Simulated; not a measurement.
```xyz
3
Lattice="3.0511 0.0000 -3.0511 -3.0511 3.0511 0.0000 1.5812 1.5812 1.5812" Properties=species:S:1:pos:R:3 pbc="T T T"
W     0.0000    0.0000    0.0000
W     1.5441    1.5441   -1.5070
W     0.0371    3.0882    0.0371
```

Space group R-3m; changed on purpose from its base cell (equal engineering shear yz, xz and xy +0.0233, equal normal strain along x, y and z -0.0300); computed pressure about 34 GPa in this cell; PAW files of the earlier set (soft_1).

These are results of DFT PBE, scalar-relativistic, plane waves, PAW, not measurements.

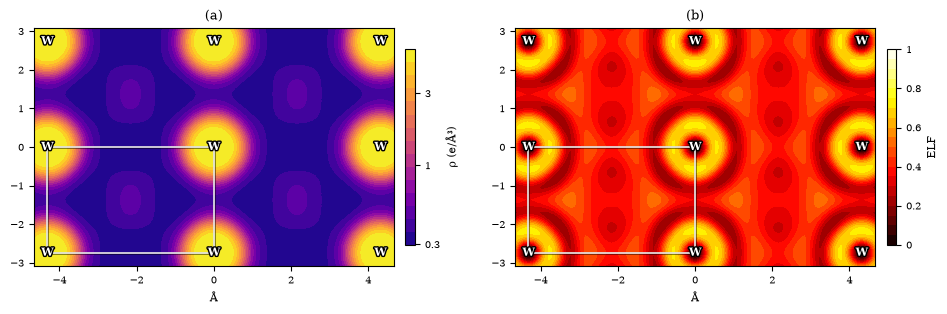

W. (a) valence electron density; (b) ELF on the (100) plane of the conventional cell.

Question: What do the fields say about this system?

Answer:
- Atoms in the plane: W.
- W–W (2.74 Å): ρ is about 0.41 e/Å³ halfway; the ELF is about 0.35 at the midpoint.
- Between the atoms the lowest density in this plane is 0.3 e/Å³.
- The features right at W lie inside the PAW spheres, where the map follows smoothed inner orbitals and isn't to be read closely.

Question: Metal or insulator at this level of theory?

Answer: It is gapless in this calculation (a metal or semimetal).

Timing: the PBE single point behind this needed 8 s of wall time on one thread of Arm Neoverse V2, with a peak memory of 0.38 GiB. Command: `dft run input.yaml --threads 1 --pin off --max-ram 2048MiB --backend cpu --events-out ev --progress --plain --runs-dir out`. The host was shared with other jobs. The program was a development build.
